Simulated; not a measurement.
# Spin-resolved density of states of 1T-VS₂ trilayer

1T-VS₂ trilayer, a = 3.269 Å in the plane. A PBEsol calculation by the program (a plane-wave cutoff of 420 eV and 12 × 12 × 1 k-points). Moments: V 0.5 μB, all in one direction; whether another order lies lower isn't shown here. The curves are smoothed (Gaussian, σ = 0.1 eV).

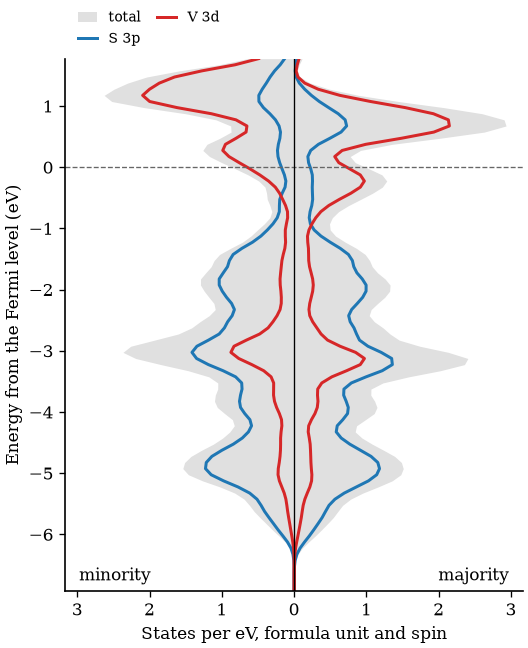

The net spin moment, the surplus of filled majority states, is 0.57 μB per formula unit. At the Fermi level the two spins have 0.99 (majority) and 0.86 (minority) states per eV and formula unit. Counted by oxidation states the compound could be an insulator: the functional, the spins all set parallel and the symmetry of the cell can each close such a gap in a calculation.

Cost of the run (SCF, states at listed k-points, fields at the nuclei and DOS, PBEsol, spin-polarised, VS2, 9 atoms, k-mesh 12×12×1, cutoff 420 eV): 43 s of wall time on 4 threads of Arm Neoverse V2, shared host.
